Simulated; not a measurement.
# BeSe (F-43m): least direct gap against volume

The cell of BeSe (F-43m) is scaled evenly and the response computed anew at each volume, on one mesh.

The structure is cubic, space group F-43m (No. 216). The conventional cell has a = 5.070 Å, b = 5.070 Å, c = 5.070 Å, α = 90.00°, β = 90.00°, γ = 90.00°. Se on site c has 4 Be at 2.20 Å as nearest neighbours. Be on site a is surrounded by 4 Se at 2.20 Å.

Method: PBE, independent particles, k-mesh 8×8×8 with interpolation inside its cells, Gaussian parameter 0.1 eV.

Launch of the response step: `dft run input.yaml --threads 4 --pin off --max-ram 8192MiB --backend cpu --events-out ev --progress --plain --runs-dir out`. The series took 83 s in all, on 4 threads of AMD EPYC (Zen 3) (shared host).

```
V/V₀  V (Å³, primitive cell)  least direct gap (eV)
0.94                   30.63                  4.989
0.96                   31.28                  4.999
0.98                   31.93                  4.851
1.00                   32.58                  4.695
1.02                   33.23                      ?
1.04                   33.88                  4.398
1.06                   34.54                  4.258
```

For small changes the quantity should be close to linear in ln V.

Working, on the rows shown:

| x = ln(V/V₀) | y = least direct gap |
| --- | --- |
| -0.0618754 | 4.989 |
| -0.040822 | 4.999 |
| -0.0202027 | 4.851 |
| 0 | 4.695 |
| 0.0392207 | 4.398 |
| 0.0582689 | 4.258 |

Means: x̄ = -0.0042351, ȳ = 4.6983. Σ(x − x̄)(y − ȳ) = -0.07078, Σ(x − x̄)² = 0.01073. Slope = -0.07078 / 0.01073 = -6.597; intercept = ȳ − slope · x̄ = 4.6704. The line misses the rows shown by up to 0.09 eV, in a bent pattern, so a parabola y = c₀ + c₁x + c₂x² is fitted. The sums Σx = -0.025410484, Σx² = 0.01083668, Σx³ = -5.4996727e-05, Σx⁴ = 3.1495593e-05, Σy = 28.19, Σxy = -0.19016717 and Σx²y = 0.050633484 in the three normal equations give c₀ = 4.722, c₁ = -6.621, c₂ = -28.61; the parabola misses the rows by at most 0.054 eV.

Q: Fill in the last column of the withheld row.

A: At x = 0.019803 the parabola gives y = 4.5796 eV. The run gave 4.544 eV, so the interpolation is off by 0.036 eV, 5 % of the range in the table.

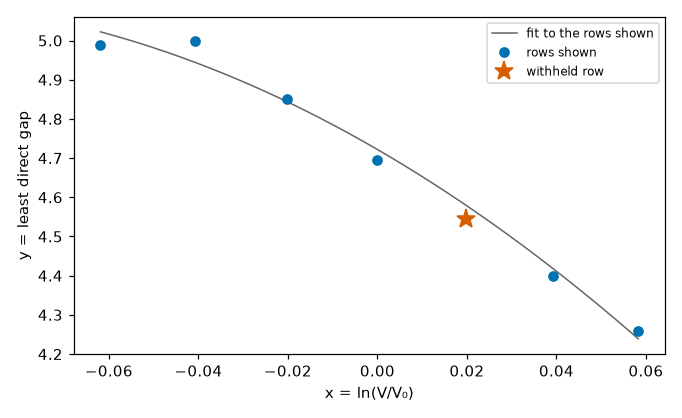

Between the rows on either side of x = 0 the slope is (4.544 − 4.851) / (0.019803 − (-0.020203)) = -7.674. That is a volume deformation potential of -7.7 eV: the least direct gap on this mesh widens by 77 meV for each per cent of compression. The slopes between neighbouring rows jump (0.47, -7.2, -7.7, -7.6, -7.5, -7.3), which marks a change of the band edge or numerical noise, so this slope is rough. The cell comes from an older database entry, whose edges can be off by a per cent or so. PBE gaps are as a rule too small. Spin-orbit coupling is left out.

[Logs are printed without paths, hosts, clocks, repeated set-up lines and the standing remarks that a program may print on its own settings, such as how far it seeks lower states.]
